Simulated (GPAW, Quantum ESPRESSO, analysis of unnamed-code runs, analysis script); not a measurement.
**Where Al_i puts its levels in AlH3 (R-3c) (Quantum ESPRESSO)**

At which Fermi levels does Al_i in AlH3 (R-3c) change its charge? Model: a cell of 64 host atoms with 1 Al put in.

Program: Quantum ESPRESSO 7.5. Level of theory: Quantum ESPRESSO plane-wave DFT, PBEsol, GBRV 1.5 PBEsol potentials. Results are calculated unless marked as measured.

**1. The starting structure**

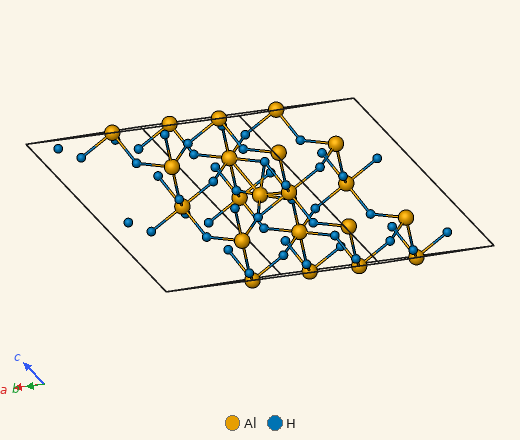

The starting structure, seen from a free direction (aluminium orange, hydrogen blue). Bonds to atoms that aren't drawn are left out. Some periodic images of atoms are drawn too.

The cell holds 65 atoms: 17 Al and 48 H. Its edges and angles: a = 9.315 Å, b = 9.315 Å, c = 9.315 Å, α = 55.6°, β = 55.6°, γ = 55.6°. It derives from AlH3 (space group R-3c). Nearest the centre at fractional (0.460, 0.107, 0.255): Al65 at 0.00 Å, H5 at 1.47 Å, H54 at 1.47 Å, H4 at 1.55 Å, H7 at 1.61 Å, Al1 at 1.64 Å, Al42 at 2.08 Å, H40 at 2.39 Å.

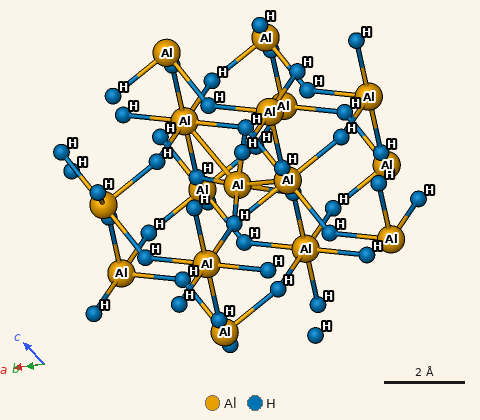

The atoms within 5 Å of the centre. Bonds to atoms that aren't drawn are left out.

Coordinates:

```
CELL_PARAMETERS angstrom
4.34408 2.50806 7.84861
-4.34408 2.50806 7.84861
0.00000 -5.01612 7.84861
ATOMIC_POSITIONS crystal
Al 0.25000 0.25000 0.25000
Al 0.00000 0.00000 0.00000
H 0.20133 0.37500 0.04867
H 0.37500 0.04867 0.20133
H 0.45133 0.29867 0.12500
H 0.12500 0.45133 0.29867
H 0.29867 0.12500 0.45133
H 0.04867 0.20133 0.37500
Al 0.25000 0.25000 0.75000
Al 0.00000 0.00000 0.50000
H 0.20133 0.37500 0.54867
H 0.37500 0.04867 0.70133
H 0.45133 0.29867 0.62500
H 0.12500 0.45133 0.79867
H 0.29867 0.12500 0.95133
H 0.04867 0.20133 0.87500
Al 0.25000 0.75000 0.25000
Al 0.00000 0.50000 0.00000
H 0.20133 0.87500 0.04867
H 0.37500 0.54867 0.20133
H 0.45133 0.79867 0.12500
H 0.12500 0.95133 0.29867
H 0.29867 0.62500 0.45133
H 0.04867 0.70133 0.37500
Al 0.25000 0.75000 0.75000
Al 0.00000 0.50000 0.50000
H 0.20133 0.87500 0.54867
H 0.37500 0.54867 0.70133
H 0.45133 0.79867 0.62500
H 0.12500 0.95133 0.79867
H 0.29867 0.62500 0.95133
H 0.04867 0.70133 0.87500
Al 0.75000 0.25000 0.25000
Al 0.50000 0.00000 0.00000
H 0.70133 0.37500 0.04867
H 0.87500 0.04867 0.20133
H 0.95133 0.29867 0.12500
H 0.62500 0.45133 0.29867
H 0.79867 0.12500 0.45133
H 0.54867 0.20133 0.37500
Al 0.75000 0.25000 0.75000
Al 0.50000 0.00000 0.50000
H 0.70133 0.37500 0.54867
H 0.87500 0.04867 0.70133
H 0.95133 0.29867 0.62500
H 0.62500 0.45133 0.79867
H 0.79867 0.12500 0.95133
H 0.54867 0.20133 0.87500
Al 0.75000 0.75000 0.25000
Al 0.50000 0.50000 0.00000
H 0.70133 0.87500 0.04867
H 0.87500 0.54867 0.20133
H 0.95133 0.79867 0.12500
H 0.62500 0.95133 0.29867
H 0.79867 0.62500 0.45133
H 0.54867 0.70133 0.37500
Al 0.75000 0.75000 0.75000
Al 0.50000 0.50000 0.50000
H 0.70133 0.87500 0.54867
H 0.87500 0.54867 0.70133
H 0.95133 0.79867 0.62500
H 0.62500 0.95133 0.79867
H 0.79867 0.62500 0.95133
H 0.54867 0.70133 0.87500
Al 0.45951 0.10722 0.25492
```

The host's dielectric constants go in as inputs: (5.00, 5.00, 5.21) along x, y and z for the electrons alone, (11.75, 11.75, 14.61) along x, y and z with the ions, from a response run on this crystal (DFPT, PBEsol, ph.x of Quantum ESPRESSO) at that run's own cell.

The cell's shortest repeat is 8.7 Å.

**2. Quantum ESPRESSO: the charge states**

Each charge needs its own total energy at its own relaxed structure. The first state starts from small random displacements of the atoms near the defect, and the others from the structure of a charge already relaxed. A uniform background keeps charged cells neutral.

Method: Quantum ESPRESSO plane-wave DFT, PBEsol, GBRV 1.5 PBEsol potentials. One state in full; the table below says how the others differ.

File pw.in:

```
&CONTROL
  calculation = 'relax'
  prefix = 'pwscf'
  outdir = './tmp'
  pseudo_dir = './pseudo'
  tprnfor = .true.
  disk_io = 'low'
  nstep = 70
  forc_conv_thr = 0.00097
  etot_conv_thr = 0.0001
/
&SYSTEM
  ibrav = 0
  nat = 65
  ntyp = 2
  ecutwfc = 40
  ecutrho = 324
  nbnd = 53
  occupations = 'fixed'
  tot_charge = 1
  nosym = .true.
/
&ELECTRONS
  conv_thr = 6d-08
  electron_maxstep = 100
  mixing_beta = 0.5
/
&IONS
  ion_dynamics = 'bfgs'
/
ATOMIC_SPECIES
Al    26.9815 al_pbesol_v1.uspp.F.UPF
H      1.0080 h_pbesol_v1.4.uspp.F.UPF
CELL_PARAMETERS angstrom
   4.3440843242    2.5080583060    7.8486105122
  -4.3440843242    2.5080583060    7.8486105122
   0.0000000000   -5.0161164122    7.8486105112
ATOMIC_POSITIONS crystal
Al     0.2470876659    0.2476014434    0.2569616695
Al     0.0000000000    0.0000000000    0.0000000000
[... 1 atom line left out ...]
H      0.3760236938    0.0481216615    0.1957527827
H      0.4483027203    0.3026231367    0.1202540620
[... 1 atom line left out ...]
H      0.3036606463    0.1191202828    0.4501714276
[... 32 atom lines left out ...]
H      0.5546949035    0.1961061293    0.3755556821
[... 1 atom line left out ...]
Al     0.4944312157    0.0002770632    0.5058895384
[... 4 atom lines left out ...]
H      0.8020628252    0.1251517145    0.9538782555
H      0.5424913178    0.2054631714    0.8742247812
Al     0.7436086490    0.7512390448    0.2548737660
[... 1 atom line left out ...]
H      0.6944261011    0.8784344112    0.0505441744
[... 2 atom lines left out ...]
H      0.6222204391    0.9582736626    0.2958702577
[... 10 atom lines left out ...]
Al     0.4584608117    0.1063025533    0.2508314862
K_POINTS crystal
1
0.25 0.25 0.25 1.0
```

File pp_potential.in:

```
&INPUTPP
  prefix = 'pwscf'
  outdir = './tmp'
  filplot = 'potential.dat'
  plot_num = 11
/
&PLOT
  nfile = 1
  filepp(1) = 'potential.dat'
  iflag = 3
  output_format = 6
  fileout = 'potential.cube'
/
```

Run with:

```console
$ OMP_NUM_THREADS=1 mpirun -n 4 pw.x -in pw.in > pw.out
$ OMP_NUM_THREADS=1 mpirun -n 4 pp.x -in pp_potential.in > pp_potential.out
```

The log of the run:

```text
[shortened: banners, details of potentials and solvers, and blank lines are left out]
     bravais-lattice index     =            0
     lattice parameter (alat)  =      17.6021  a.u.
     unit-cell volume          =    3462.3941 (a.u.)^3
     number of atoms/cell      =           65
     number of atomic types    =            2
     number of electrons       =        98.00
     number of Kohn-Sham states=           53
     kinetic-energy cutoff     =      40.0000  Ry
     charge density cutoff     =     324.0000  Ry
     scf convergence threshold =      6.0E-08
     mixing beta               =       0.5000
     number of iterations used =            8  plain     mixing
     energy convergence thresh.=      1.0E-04
     force convergence thresh. =      9.7E-04
     Exchange-correlation= SLA  PW   PSX  PSC
                           (   1   4  10   8   0   0   0)
     nstep                     =           70
     crystal axes: (cart. coord. in units of alat)
               a(1) = (   0.466373   0.269260   0.842612 )
               a(2) = (  -0.466373   0.269260   0.842612 )
               a(3) = (   0.000000  -0.538521   0.842612 )
     PseudoPot. # 1 for Al read from file:
     al_pbesol_v1.uspp.F.UPF
     Pseudo is Ultrasoft + core correction, Zval =  3.0
[...]
PseudoPot. # 2 for H  read from file:
     h_pbesol_v1.4.uspp.F.UPF
     Pseudo is Ultrasoft, Zval =  1.0
     atomic species   valence    mass     pseudopotential
     Al                3.00    26.98150     Al( 1.00)
     H                 1.00     1.00800     H ( 1.00)
     No symmetry found
     site n.     atom                  positions (alat units)
[...]
k = 0.0000-0.0000 0.2967 ( 14823 PWs)   bands (ev):
    -8.8587  -6.6315  -6.1581  -5.8342  -5.4767  -4.9952  -4.7385  -4.6362
[...]
highest occupied, lowest unoccupied level (ev):     4.0211    4.6811
!    total energy              =    -167.71129593 Ry
     estimated scf accuracy    <       0.00000002 Ry
[...]
convergence has been achieved in  10 iterations
     Forces acting on atoms (cartesian axes, Ry/au):
     atom    1 type  1   force =    -1.04561720   -0.10948409   -0.36236617
[...]
Total force =     1.442333     Total SCF correction =     0.000132
[...]
number of scf cycles    =   1
     number of bfgs steps    =   0
     energy             new  =    -167.7112959302 Ry
     new trust radius        =       0.5000000000 bohr
[...]
ATOMIC_POSITIONS (crystal)
Al               0.2130597228        0.2708437396        0.2567620804
[...]
Self-consistent Calculation
[...]
k = 0.0000-0.0000 0.2967 ( 14823 PWs)   bands (ev):
    -7.3433  -6.2799  -5.4326  -5.0009  -4.9652  -4.8575  -4.7969  -4.7745
[...]
highest occupied, lowest unoccupied level (ev):     4.5813    5.0484
!    total energy              =    -168.53822985 Ry
[...]
convergence has been achieved in   6 iterations
     Forces acting on atoms (cartesian axes, Ry/au):
     atom    1 type  1   force =     0.00067056    0.00060433   -0.00000170
[...]
Total force =     0.003410     Total SCF correction =     0.000017
[...]
bfgs converged in  51 scf cycles and  50 bfgs steps
[...]
End of BFGS Geometry Optimization
     Final energy             =    -168.5382298513 Ry
[...]
ATOMIC_POSITIONS (crystal)
Al               0.2140332415        0.2601510748        0.2718960956
[...]
JOB DONE.
```

It took 8.8 min on 4 MPI ranks of Arm Neoverse V1, shared host; peak memory 1.1 GiB.

The runs, on 4 MPI ranks of Arm Neoverse V1, shared host:

| charge | moment held (μB) | k-points | occupations | outcome | force calls | largest force component (eV/Å) | time |
| --- | --- | --- | --- | --- | --- | --- | --- |
| +1 | no spin | one point at (¼, ¼, ¼) | fixed | converged | 51 | 0.017 | 8.8 min |
| +1 | no spin | 2×2×2 shifted by half a step | fixed | converged | 1 | 0.11 | 34 s |
| +3 | no spin | one point at (¼, ¼, ¼) | fixed | converged | 24 | 0.015 | 3.5 min |
| +3 | no spin | 2×2×2 shifted by half a step | fixed | converged | 1 | 0.075 | 34 s |
| +2 | 1 | one point at (¼, ¼, ¼) | fixed | converged | 17 | 0.020 | 5.4 min |
| +2 | 1 | 2×2×2 shifted by half a step | fixed | converged | 1 | 0.068 | 81 s |
| 0 | 1 | one point at (¼, ¼, ¼) | fixed | converged | 13 | 0.022 | 4.3 min |
| 0 | 1 | 2×2×2 shifted by half a step | fixed | converged | 1 | 0.088 | 92 s |

**3. Corrections and levels**

A charged cell interacts with its periodic copies and the background. The energy of a point charge, screened by the host's static dielectric constant, removes the leading part. The potential at far atoms (Gaussian weight of 0.7 Å), less the host's and less the model's, gives a shift, which enters times the charge.

The host is the defect-free supercell at the same k-points; band edges come from the unit cell, dense mesh. Chemical potentials: Al (fcc) and H (H2 molecule), in the same program.

Quantum ESPRESSO, by state, in eV:

| charge | moment (μB) | energy over the host, electrons at the valence top | point-charge term | shift at far sites | its spread | correction |
| --- | --- | --- | --- | --- | --- | --- |
| +1 | 0 | -90.398 | 0.206 | 0.258 | 0.189 | 0.464 |
| +3 | 0 | -97.094 | 1.851 | 0.165 | 0.208 | 2.345 |
| +2 | 1 | -93.778 | 0.823 | 0.208 | 0.198 | 1.239 |
| 0 | 1 | -86.484 | 0.000 | 0.341 | 0.156 | 0.000 |

Potentials at atomic sites for charge +1, some of the atoms:

| atom | distance from the model charge, at the starting site (Å) | potential less the host's (eV) | point-charge model (eV) |
| --- | --- | --- | --- |
| H5 | 1.446 | -0.762 | -0.366 |
| Al1 | 1.857 | 0.268 | -0.204 |
| H47 | 2.772 | -0.768 | -0.025 |
| H56 | 2.982 | 0.480 | -0.010 |
| H8 | 3.218 | 0.019 | 0.011 |
| H36 | 3.375 | 0.528 | 0.015 |
| H53 | 3.636 | 0.406 | 0.041 |
| H31 | 3.801 | 0.576 | 0.048 |
| H55 | 3.873 | 0.040 | 0.053 |
| Al25 | 4.015 | 0.659 | 0.057 |
| H44 | 4.452 | 0.476 | 0.062 |
| H62 | 4.555 | 0.010 | 0.062 |
| Al18 | 4.624 | 0.497 | 0.078 |
| Al17 | 4.791 | 0.345 | 0.062 |
| H63 | 5.093 | 0.504 | 0.085 |
| H43 | 5.201 | 0.030 | 0.072 |

Levels between the charges obtained, the lowest state of each, in eV from the valence top:

| level | corrected | uncorrected |
| --- | --- | --- |
| (+3/+2) | 2.211 | 3.316 |
| (+2/+1) | 2.605 | 3.379 |
| (+1/0) | 3.450 | 3.914 |

Limit set by the element alone; other compounds of these elements are not counted. Chemical potentials from the elements' reference states: Al 0.00 eV, H -0.05 eV. Formation energy by charge state (Al-rich; gap 2.31 eV):

| charge | at valence top (eV) | at conduction bottom (eV) | correction included (eV) |
| --- | --- | --- | --- |
| +3 | -4.07 | 2.85 | 2.34 |
| +2 | -1.86 | 2.75 | 1.24 |
| +1 | 0.75 | 3.05 | 0.46 |
| 0 | 4.20 | 4.20 | 0.00 |

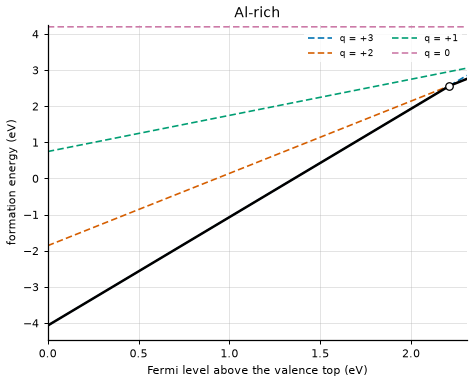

Formation energy against Fermi level; the thick line follows the lowest charge state and circles mark the transition levels.

Limit set by the element alone; other compounds of these elements are not counted. Chemical potentials from the elements' reference states: H 0.00 eV, Al -0.16 eV. Formation energy by charge state (H-rich; gap 2.31 eV):

| charge | at valence top (eV) | at conduction bottom (eV) | correction included (eV) |
| --- | --- | --- | --- |
| +3 | -3.91 | 3.01 | 2.34 |
| +2 | -1.70 | 2.92 | 1.24 |
| +1 | 0.91 | 3.21 | 0.46 |
| 0 | 4.36 | 4.36 | 0.00 |

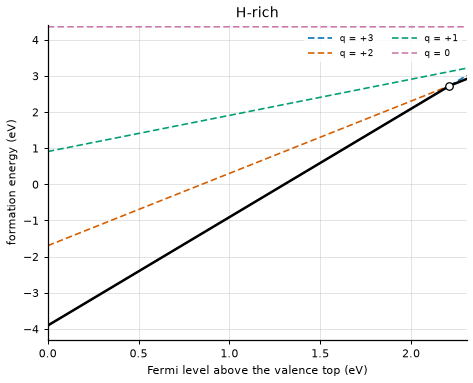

Formation energy against Fermi level; the thick line follows the lowest charge state and circles mark the transition levels.

**4. Summary of results**

| Quantity | Value |
| --- | --- |
| gap of the host | 2.31 eV |
| formation energy at charge plus 3, Fermi level at the valence top, the exchanged atoms from their elements | -4.07 eV |

With Quantum ESPRESSO, Al_i has (+3/+2) at 2.21 eV from the valence top, in doubt (see the remarks), in a gap of 2.31 eV (charges 0 to +3 were run). The largest correction, 2.345 eV at charge +3, is 1.851 eV from the point charge and 0.494 eV from the shift. Of the steps between neighbouring charges, (+2/+1) (2.60 eV) and (+1/0) (3.45 eV) lie outside the gap. Where such a step puts a carrier into a host band, it costs more at these k-points than at the band edge (no band-filling term is applied), and its value means little; where the carrier stays bound, the too small gap or a large relaxation puts the step outside. (+3/+2) stands at 2.21 eV corrected and at 2.98 eV with the shift of the neutral cell alone; the second value is within 0.25 eV of a band edge or past it. The correction assumes a bound carrier. (+3/+2) lies within 0.15 eV of a band edge, inside the error of the method. At charge +2 the farther half of the atoms holds 41 % of the site moments, so the unpaired carrier is spread over the cell. At charge 0, +1 and +2 the highest filled level, taken at these k-points, reaches the height of the host's conduction bottom or passes it, so a bound state there is at best a resonance with the band. The largest move off an ideal site is 1.3 Å at charge +3 and 1.4 Å at +1; each charge was relaxed from one start, so a lower structure may have been missed. The added atom ends up to 1.3 Å from its starting site, where the model charge stands; other sites weren't tried, so a charge may sit in a place that isn't its lowest. The potential shift scatters over the far sites; times the charge that is up to 0.62 eV, a measure of how far the corrections hold. At the relaxations' single k-point the defect-free supercell missed the unit cell's energy by 0.02 eV an atom, so the energies were taken again on a 2×2×2 mesh, where forces reach 0.11 eV/Å: the structures are not quite minima there. Under Al-rich conditions the lowest formation energy of the charges run is negative for Fermi levels from 0.00 to 1.36 eV. Under H-rich conditions the lowest formation energy of the charges run is negative for Fermi levels from 0.00 to 1.30 eV. Where the chemical potentials rest on the H2 molecule, as in the limit rich in that element, it is taken at 0 K, with no correction of the binding and no zero-point energy. What this leaves open: periodic copies of the defect are only 8.7 Å apart; PBEsol makes the gap too small and tends to spread out bound carriers; force components of up to 0.11 eV/Å remain in a run at the final settings.

[Logs are printed without paths, hosts, clocks, repeated set-up lines and the standing remarks that a program may print on its own settings, such as how far it seeks lower states.]

[Hosts, paths, dates, database ids (printed as entryN), source tags and the programs' standing remarks are cut or masked in the printed files.]

[Where a table of states has a column of steps, it counts the stored structures, which are thinned; the runs took as many ionic steps or more.]

[For some hosts the program warned that the k-mesh of the response run may be too coarse for force constants and the static dielectric constant; such warnings are not shown here.]
